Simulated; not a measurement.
# SrAl₂ with a Sr vacancy: what is left of the bands

SrAl₂ (space group Fd3̄m) with one Sr atom missing from a supercell that would hold 24 atoms, 8 of them Sr. Each dot is a state of the changed cell, its area the share of a small-cell state at that wave vector; grey lines are the bands of the unchanged cell, joined by number, so that crossings can look like narrow gaps. Calculated with the r²SCAN functional (a plane-wave cutoff of 500 eV and 4 × 4 × 4 k-points). Zero is the Fermi level.

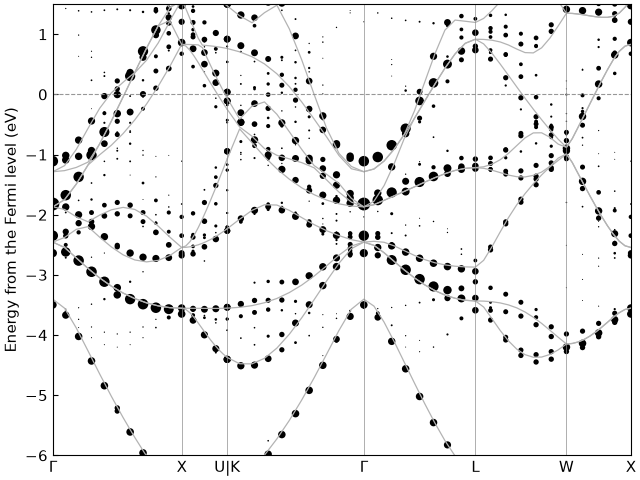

The thin lines are moved up by 0.15 eV to bring them onto the weight. Below the Fermi level, down to −5.0 eV, 58 % of the weight still sits in levels that hold at least 0.8 of a state (levels at one energy counted together); 28 % is spread over levels that hold less than half. So the bands are blurred but not washed out by the vacancy. The supercell holds 23 atoms, so neighbouring copies of the change are close and the picture is that of a high concentration. Whether SrAl₂ takes this structure at room conditions isn't tested here. Spin–orbit coupling is left out.

Measured cost of the runs behind these results (r2SCAN, cutoff 500 eV), all on 4 threads of Intel Xeon 6975P-C (Granite Rapids), shared host:

| run | formula | atoms | k-mesh | dense mesh | wall time |
| --- | --- | --- | --- | --- | --- |
| SCF, bands and DOS | SrAl2 | 6 | 8×8×8 | 12×12×12 | 6.9 s |
| SCF, states at listed k-points and DOS | Sr7Al16 | 23 | 4×4×4 | – | 60 s |
